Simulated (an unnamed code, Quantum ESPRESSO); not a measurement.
# CuCl: band edges in two programs

Wanted: the same band-edge quantities of CuCl from two programs at one cell.

Program: Quantum ESPRESSO 7.5 and the unnamed code. Level of theory: DFT LDA, scalar-relativistic, plane waves, GBRV ultrasoft pseudopotentials, in the first sound run; inputs show where later runs differ. Results are calculated unless marked as measured.

### 1. The structure

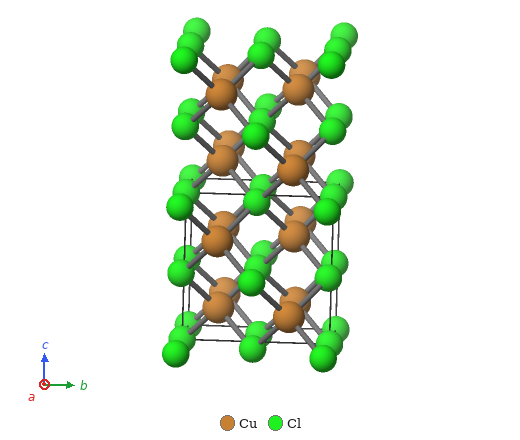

The cell as given, slightly off an axis (copper orange, chlorine green). 2×1×2 cells are drawn. This picture shows the conventional cell, with its axes. Bonds to atoms that aren't drawn are left out. Some periodic images of atoms are drawn too.

### 2. Ground state, Quantum ESPRESSO

The self-consistent density of the unstrained cell, on which its band runs build.

The input, scf.in:

```
&control
   calculation = 'scf'
   prefix = 'x'
   outdir = './tmp'
   pseudo_dir = './pseudo'
   tprnfor = .true.
   tstress = .true.
/
&system
   ibrav = 0
   nat = 2
   ntyp = 2
   ecutwfc = 45.0
   ecutrho = 270.0
   occupations = 'fixed'
   nbnd = 15
/
&electrons
   conv_thr = 1.0d-12
   mixing_beta = 0.7
   electron_maxstep = 100
/
ATOMIC_SPECIES
 Cu     63.5460  Cu.upf
 Cl     35.4500  Cl.upf
CELL_PARAMETERS angstrom
     1.839245130    1.061888671    3.003474721
    -1.839245130    1.061888671    3.003474721
     0.000000000   -2.123777343    3.003474721
ATOMIC_POSITIONS crystal
 Cu     0.991504324   0.991504324   0.991504324
 Cl     0.241504324   0.241504324   0.241504324
K_POINTS automatic
 12 12 12 0 0 0
```

Run with:

```bash
> OMP_NUM_THREADS=1 mpirun -n 4 pw.x -nk 4 -in scf.in > scf.out
```

What it wrote:

```text
Program PWSCF v.7.5

     This program is part of the open-source Quantum ESPRESSO suite
     for quantum simulation of materials; please cite
         "P. Giannozzi et al., J. Phys.:Condens. Matter 21 395502 (2009);
         "P. Giannozzi et al., J. Phys.:Condens. Matter 29 465901 (2017);
         "P. Giannozzi et al., J. Chem. Phys. 152 154105 (2020);
     in publications or presentations arising from this work. More details at

     Message from routine setup:
     using ibrav=0 with symmetry is DISCOURAGED, use correct ibrav instead

     G-vector sticks info
     --------------------
     sticks:   dense  smooth     PW     G-vecs:    dense   smooth      PW
     Sum         913     595    199                17933     9721    1837

     Using Slab Decomposition

     bravais-lattice index     =            0
     lattice parameter (alat)  =       6.9513  a.u.
     unit-cell volume          =     237.5147 (a.u.)^3
     number of atoms/cell      =            2
     number of atomic types    =            2
     number of electrons       =        26.00
     number of Kohn-Sham states=           15
     kinetic-energy cutoff     =      45.0000  Ry
     charge density cutoff     =     270.0000  Ry
     scf convergence threshold =      1.0E-12
     mixing beta               =       0.7000
     number of iterations used =            8  plain     mixing
     Exchange-correlation=  SLA  PZ   NOGX NOGC
                           (   1   1   0   0   0   0   0)

     celldm(1)=   6.951339  celldm(2)=   0.000000  celldm(3)=   0.000000
     celldm(4)=   0.000000  celldm(5)=   0.000000  celldm(6)=   0.000000

     crystal axes: (cart. coord. in units of alat)
               a(1) = (   0.500000   0.288675   0.816497 )
               a(2) = (  -0.500000   0.288675   0.816497 )
               a(3) = (   0.000000  -0.577350   0.816497 )

     reciprocal axes: (cart. coord. in units 2 pi/alat)
               b(1) = (  1.000000  0.577350  0.408248 )
               b(2) = ( -1.000000  0.577350  0.408248 )
               b(3) = (  0.000000 -1.154701  0.408248 )

     PseudoPot. # 1 for Cu read from file:
     ./pseudo/Cu.upf
     Pseudo is Ultrasoft + core correction, Zval = 19.0
     Using radial grid of  867 points,  6 beta functions with:
                l(1) =   0
                l(2) =   0
                l(3) =   1
                l(4) =   1
                l(5) =   2
                l(6) =   2
     Q(r) pseudized with  8 coefficients,  rinner =    1.150   1.150   1.150
                                                       1.150   1.150

     PseudoPot. # 2 for Cl read from file:
     ./pseudo/Cl.upf
     Pseudo is Ultrasoft + core correction, Zval =  7.0
     Using radial grid of  909 points,  6 beta functions with:
                l(1) =   0
                l(2) =   0
                l(3) =   1
                l(4) =   1
                l(5) =   2
                l(6) =   2
     Q(r) pseudized with  8 coefficients,  rinner =    1.300   1.300   1.300
                                                       1.300   1.300

     atomic species   valence    mass     pseudopotential
     Cu               19.00    63.54600     Cu( 1.00)
     Cl                7.00    35.45000     Cl( 1.00)

      6 Sym. Ops. (no inversion) found

   Cartesian axes

     site n.     atom                  positions (alat units)
         1        Cu     tau(   1) = (   0.0000000  -0.0000000   2.4286797  )
         2        Cl     tau(   2) = (  -0.0000000  -0.0000000   0.5915624  )

     number of k points=   189

     Number of k-points >= 100: set verbosity='high' to print them.

     Dense  grid:    17933 G-vectors     FFT dimensions: (  40,  40,  40)

     Smooth grid:     9721 G-vectors     FFT dimensions: (  30,  30,  30)

     Initial potential from superposition of free atoms

     starting charge      25.0000, renormalised to      26.0000

     negative rho (up, down):  1.508E-02 0.000E+00
     Starting wfcs are   17 randomized atomic wfcs

     per-process dynamical memory:    33.5 Mb

     Self-consistent Calculation

     iteration #  1     ecut=    45.00 Ry     beta= 0.70
     Davidson diagonalization with overlap
     ethr =  1.00E-02,  avg # of iterations =  4.0

     negative rho (up, down):  1.374E-02 0.000E+00

     total energy              =    -436.11627863 Ry
     estimated scf accuracy    <       1.15676915 Ry

     iteration #  2     ecut=    45.00 Ry     beta= 0.70
     Davidson diagonalization with overlap
     ethr =  4.45E-03,  avg # of iterations =  3.9

     negative rho (up, down):  1.366E-02 0.000E+00

     total energy              =    -436.43322683 Ry
     estimated scf accuracy    <       3.89224178 Ry

     iteration #  3     ecut=    45.00 Ry     beta= 0.70
     Davidson diagonalization with overlap
     ethr =  4.45E-03,  avg # of iterations =  2.9

     negative rho (up, down):  1.377E-02 0.000E+00

     total energy              =    -436.86294257 Ry
     estimated scf accuracy    <       0.16351470 Ry

     iteration #  4     ecut=    45.00 Ry     beta= 0.70
     Davidson diagonalization with overlap
     ethr =  6.29E-04,  avg # of iterations =  2.5

     negative rho (up, down):  1.368E-02 0.000E+00

     total energy              =    -436.88804386 Ry
     estimated scf accuracy    <       0.01015425 Ry

     iteration #  5     ecut=    45.00 Ry     beta= 0.70
     Davidson diagonalization with overlap
     ethr =  3.91E-05,  avg # of iterations =  4.6

     negative rho (up, down):  1.356E-02 0.000E+00

     total energy              =    -436.89292674 Ry
     estimated scf accuracy    <       0.00042872 Ry

     iteration #  6     ecut=    45.00 Ry     beta= 0.70
     Davidson diagonalization with overlap
     ethr =  1.65E-06,  avg # of iterations =  5.0

     negative rho (up, down):  1.344E-02 0.000E+00

     total energy              =    -436.89305951 Ry
     estimated scf accuracy    <       0.00006767 Ry

     iteration #  7     ecut=    45.00 Ry     beta= 0.70
     Davidson diagonalization with overlap
     ethr =  2.60E-07,  avg # of iterations =  4.0

     negative rho (up, down):  1.343E-02 0.000E+00

     total energy              =    -436.89308314 Ry
     estimated scf accuracy    <       0.00004196 Ry

     iteration #  8     ecut=    45.00 Ry     beta= 0.70
     Davidson diagonalization with overlap
     ethr =  1.61E-07,  avg # of iterations =  1.1

     negative rho (up, down):  1.342E-02 0.000E+00

     total energy              =    -436.89308262 Ry
     estimated scf accuracy    <       0.00000929 Ry

     iteration #  9     ecut=    45.00 Ry     beta= 0.70
     Davidson diagonalization with overlap
     ethr =  3.57E-08,  avg # of iterations =  2.3

     negative rho (up, down):  1.342E-02 0.000E+00

     total energy              =    -436.89308454 Ry
     estimated scf accuracy    <       0.00000013 Ry

     iteration # 10     ecut=    45.00 Ry     beta= 0.70
     Davidson diagonalization with overlap
     ethr =  4.93E-10,  avg # of iterations =  7.6

     negative rho (up, down):  1.341E-02 0.000E+00

     total energy              =    -436.89308490 Ry
     estimated scf accuracy    <       0.00000033 Ry

     iteration # 11     ecut=    45.00 Ry     beta= 0.70
     Davidson diagonalization with overlap
     ethr =  4.93E-10,  avg # of iterations =  2.0

     negative rho (up, down):  1.340E-02 0.000E+00

     total energy              =    -436.89308487 Ry
     estimated scf accuracy    <       0.00000009 Ry

     iteration # 12     ecut=    45.00 Ry     beta= 0.70
     Davidson diagonalization with overlap
     ethr =  3.46E-10,  avg # of iterations =  4.0

     negative rho (up, down):  1.341E-02 0.000E+00

     total energy              =    -436.89308490 Ry
     estimated scf accuracy    <       0.00000003 Ry

     iteration # 13     ecut=    45.00 Ry     beta= 0.70
     Davidson diagonalization with overlap
     ethr =  1.27E-10,  avg # of iterations =  1.2

     negative rho (up, down):  1.341E-02 0.000E+00

     total energy              =    -436.89308490 Ry
     estimated scf accuracy    <          8.0E-09 Ry

     iteration # 14     ecut=    45.00 Ry     beta= 0.70
     Davidson diagonalization with overlap
     ethr =  3.08E-11,  avg # of iterations =  2.4

     negative rho (up, down):  1.341E-02 0.000E+00

     total energy              =    -436.89308490 Ry
     estimated scf accuracy    <          8.2E-10 Ry

     iteration # 15     ecut=    45.00 Ry     beta= 0.70
     Davidson diagonalization with overlap
     ethr =  3.15E-12,  avg # of iterations =  5.0

     negative rho (up, down):  1.341E-02 0.000E+00

     total energy              =    -436.89308490 Ry
     estimated scf accuracy    <          1.2E-09 Ry

     iteration # 16     ecut=    45.00 Ry     beta= 0.70
     Davidson diagonalization with overlap
     ethr =  3.15E-12,  avg # of iterations =  1.8

     negative rho (up, down):  1.341E-02 0.000E+00

     total energy              =    -436.89308490 Ry
     estimated scf accuracy    <          3.3E-10 Ry

     iteration # 17     ecut=    45.00 Ry     beta= 0.70
     Davidson diagonalization with overlap
     ethr =  1.28E-12,  avg # of iterations =  4.0

     negative rho (up, down):  1.341E-02 0.000E+00

     total energy              =    -436.89308490 Ry
     estimated scf accuracy    <          2.3E-10 Ry

     iteration # 18     ecut=    45.00 Ry     beta= 0.70
     Davidson diagonalization with overlap
     ethr =  8.90E-13,  avg # of iterations =  1.2

     negative rho (up, down):  1.341E-02 0.000E+00

     total energy              =    -436.89308490 Ry
     estimated scf accuracy    <          4.6E-11 Ry

     iteration # 19     ecut=    45.00 Ry     beta= 0.70
     Davidson diagonalization with overlap
     ethr =  1.78E-13,  avg # of iterations =  2.3

     negative rho (up, down):  1.341E-02 0.000E+00

     total energy              =    -436.89308490 Ry
     estimated scf accuracy    <          2.9E-12 Ry

     iteration # 20     ecut=    45.00 Ry     beta= 0.70
     Davidson diagonalization with overlap
     ethr =  1.00E-13,  avg # of iterations =  1.1

     negative rho (up, down):  1.341E-02 0.000E+00

     End of self-consistent calculation

     Number of k-points >= 100: set verbosity='high' to print the bands.

     highest occupied, lowest unoccupied level (ev):     8.4354    9.0620

!    total energy              =    -436.89308490 Ry
     estimated scf accuracy    <          1.7E-13 Ry

     The total energy is the sum of the following terms:
     one-electron contribution =    -373.76820716 Ry
     hartree contribution      =     197.59049984 Ry
     xc contribution           =     -47.79940189 Ry
     ewald contribution        =    -212.91597569 Ry

     convergence has been achieved in  20 iterations

     negative rho (up, down):  1.341E-02 0.000E+00

     Forces acting on atoms (cartesian axes, Ry/au):

     atom    1 type  1   force =    -0.00000000   -0.00000000   -0.00000024
     atom    2 type  2   force =     0.00000000    0.00000000    0.00000024

     Total force =     0.000000     Total SCF correction =     0.000000

     Computing stress (Cartesian axis) and pressure

     negative rho (up, down):  1.341E-02 0.000E+00
          total   stress  (Ry/bohr**3)                   (kbar)     P=        1.42
   0.00000962  -0.00000000  -0.00000000            1.42       -0.00       -0.00
  -0.00000000   0.00000962   0.00000000           -0.00        1.42        0.00
  -0.00000000   0.00000000   0.00000964           -0.00        0.00        1.42

     Writing all to output data dir ./tmp/x.save/ :
     XML data file, charge density, pseudopotentials, collected wavefunctions

   JOB DONE.
```

The job ended after 25 s (4 MPI ranks of Arm Neoverse V2, shared host; peak memory 0.1 GiB; 1.7 min of CPU time).

Numbers from this step:

```
free energy                  : -5944.2332 eV
energy per atom              : -2972.1166 eV
volume per atom              : 17.60 Å³
pressure                     : 0.142 GPa
gap on the ground-state mesh : 0.6266 eV
```

At this level the gap is 0.63 eV on the k-mesh of the self-consistent run, which can miss the band edges.

### 3. Bands over the whole zone, Quantum ESPRESSO

Transport needs the bands over the whole zone. They are solved at fixed density on 22×22×22 points, with empty bands.

The input, nscf.in:

```
&control
  verbosity = 'high'
   calculation = 'nscf'
   prefix = 'x'
   outdir = './tmp'
   pseudo_dir = './pseudo'
/
&system
  nbnd = 21
   ibrav = 0
   nat = 2
   ntyp = 2
   ecutwfc = 45.0
   ecutrho = 270.0
   occupations = 'fixed'
/
&electrons
  diago_full_acc = .true.
  diago_thr_init = 1.0d-9
   conv_thr = 1.0d-12
   mixing_beta = 0.7
   electron_maxstep = 100
/
ATOMIC_SPECIES
 Cu     63.5460  Cu.upf
 Cl     35.4500  Cl.upf
CELL_PARAMETERS angstrom
     1.839245130    1.061888671    3.003474721
    -1.839245130    1.061888671    3.003474721
     0.000000000   -2.123777343    3.003474721
ATOMIC_POSITIONS crystal
 Cu     0.991504324   0.991504324   0.991504324
 Cl     0.241504324   0.241504324   0.241504324
K_POINTS automatic
 22 22 22 0 0 0
```

Run with:

```bash
> OMP_NUM_THREADS=1 mpirun -n 4 pw.x -nk 4 -in nscf.in > nscf.out
```

What it wrote:

```text
[banner, memory and clock lines left out]
Program PWSCF v.7.5

     Atomic positions and unit cell read from directory:
     ./tmp/x.save/

     Message from routine setup:
     using ibrav=0 with symmetry is DISCOURAGED, use correct ibrav instead

     G-vector sticks info

     bravais-lattice index     =            0
     lattice parameter (alat)  =       6.9513  a.u.
     unit-cell volume          =     237.5147 (a.u.)^3
     number of atoms/cell      =            2
     number of atomic types    =            2
     number of electrons       =        26.00
     number of Kohn-Sham states=           21
     kinetic-energy cutoff     =      45.0000  Ry
     charge density cutoff     =     270.0000  Ry
     Exchange-correlation=  SLA  PZ   NOGX NOGC
                           (   1   1   0   0   0   0   0)

     celldm(1)=   6.951339  celldm(2)=   0.000000  celldm(3)=   0.000000
     celldm(4)=   0.000000  celldm(5)=   0.000000  celldm(6)=   0.000000

     crystal axes: (cart. coord. in units of alat)
               a(1) = (   0.500000   0.288675   0.816497 )
               a(2) = (  -0.500000   0.288675   0.816497 )
               a(3) = (   0.000000  -0.577350   0.816497 )

     reciprocal axes: (cart. coord. in units 2 pi/alat)
               b(1) = (  1.000000  0.577350  0.408248 )
               b(2) = ( -1.000000  0.577350  0.408248 )
               b(3) = (  0.000000 -1.154701  0.408248 )

     PseudoPot. # 1 for Cu read from file:
     ./pseudo/Cu.upf
     Pseudo is Ultrasoft + core correction, Zval = 19.0
     Using radial grid of  867 points,  6 beta functions with:
                l(1) =   0
                l(2) =   0
                l(3) =   1
                l(4) =   1
                l(5) =   2
                l(6) =   2
     Q(r) pseudized with  8 coefficients,  rinner =    1.150   1.150   1.150
                                                       1.150   1.150

     PseudoPot. # 2 for Cl read from file:
     ./pseudo/Cl.upf
     Pseudo is Ultrasoft + core correction, Zval =  7.0
     Using radial grid of  909 points,  6 beta functions with:
                l(1) =   0
                l(2) =   0
                l(3) =   1
                l(4) =   1
                l(5) =   2
                l(6) =   2
     Q(r) pseudized with  8 coefficients,  rinner =    1.300   1.300   1.300
                                                       1.300   1.300

     atomic species   valence    mass     pseudopotential
     Cu               19.00    63.54600     Cu( 1.00)
     Cl                7.00    35.45000     Cl( 1.00)

      6 Sym. Ops. (no inversion) found

   Cartesian axes

     site n.     atom                  positions (alat units)
         1        Cu     tau(   1) = (   0.0000000  -0.0000000   2.4286797  )
         2        Cl     tau(   2) = (  -0.0000000  -0.0000000   0.5915624  )

   Crystallographic axes

     site n.     atom                  positions (cryst. coord.)
         1        Cu     tau(   1) = (  0.9915043  0.9915043  0.9915043  )
         2        Cl     tau(   2) = (  0.2415043  0.2415043  0.2415043  )

     number of k points=  1024
                       cart. coord. in units 2pi/alat
        k(    1) = (   0.0000000   0.0000000   0.0000000), wk =   0.0001878
        k(    2) = (   0.0000000  -0.0524864   0.0185567), wk =   0.0011270
        k(    3) = (   0.0000000  -0.1049728   0.0371135), wk =   0.0011270
        k(    4) = (   0.0000000  -0.1574592   0.0556702), wk =   0.0011270
        k(    5) = (   0.0000000  -0.2099456   0.0742270), wk =   0.0011270
        k(    6) = (   0.0000000  -0.2624319   0.0927837), wk =   0.0011270
        [...]

                       cryst. coord.
        k(    1) = (   0.0000000   0.0000000   0.0000000), wk =   0.0001878
        k(    2) = (  -0.0000000  -0.0000000   0.0454545), wk =   0.0011270
        k(    3) = (  -0.0000000  -0.0000000   0.0909091), wk =   0.0011270
        k(    4) = (  -0.0000000  -0.0000000   0.1363636), wk =   0.0011270
        k(    5) = (  -0.0000000  -0.0000000   0.1818182), wk =   0.0011270
        k(    6) = (  -0.0000000  -0.0000000   0.2272727), wk =   0.0011270
        [...]
[... output cut ...]
10  12.3684  13.5362  16.0439
    17.7352  19.2925  21.6335  22.8694  24.1068

          k =-0.2727 0.8923 0.0742 (  1206 PWs)   bands (ev):

  -102.2125 -60.1011 -60.1007 -60.1006  -8.3078   1.4392   2.5633   2.9486
     6.2143   6.4789   6.6822   7.0362   7.3137  12.5294  13.5853  16.0052
    17.9600  19.3156  21.8825  22.5575  23.7994

          k =-0.2727 0.8398 0.0928 (  1205 PWs)   bands (ev):

  -102.2125 -60.1011 -60.1008 -60.1006  -8.2789   1.4867   2.4670   2.9122
     6.2120   6.3982   6.6852   6.9664   7.3162  12.7549  13.6860  15.9464
    17.7377  19.6294  21.9780  22.5451  23.3743

          k =-0.2727 0.7873 0.1113 (  1210 PWs)   bands (ev):

  -102.2125 -60.1011 -60.1008 -60.1006  -8.2593   1.5656   2.3468   2.8821
     6.1943   6.3528   6.6752   6.9388   7.3205  12.9900  13.8366  15.9368
    17.2165  20.0480  21.9737  22.6316  23.0335

          k =-0.2727 0.7348 0.1299 (  1207 PWs)   bands (ev):

  -102.2125 -60.1010 -60.1008 -60.1006  -8.2505   1.6687   2.2079   2.8707
     6.1685   6.3456   6.6654   6.9350   7.3308  13.1957  13.9909  15.9829
    16.6824  20.2492  21.9538  22.4663  23.1848

     [... levels at further points cut ...]
          k = 0.0000 0.0000-0.6124 (  1194 PWs)   bands (ev):

  -102.2125 -60.1012 -60.1004 -60.1004  -8.4526   1.0863   3.0584   3.0584
     6.5280   6.5280   6.6002   7.6793   7.6793  11.3698  15.4635  15.4635
    15.6329  20.7023  21.3938  21.3938  23.5019

     highest occupied, lowest unoccupied level (ev):     8.4354    9.0620

     XML data file, pseudopotentials, collected wavefunctions
```

Run time: 73 s. Hardware: 4 MPI ranks; peak memory 0.1 GiB.

This step gave:

```yaml
gap_on_the_band_mesh: 0.6266 eV
```

(Continued in part 2 of 4.)

[Launcher and loader lines and one remark on files are left out of these logs.]

[Logs are printed without paths, hosts, clocks, repeated set-up lines and the standing remarks that a program may print on its own settings, such as how far it seeks lower states.]

[Hosts, paths, dates, database ids (printed as entryN), source tags and the programs' standing remarks are cut or masked in the printed files.]
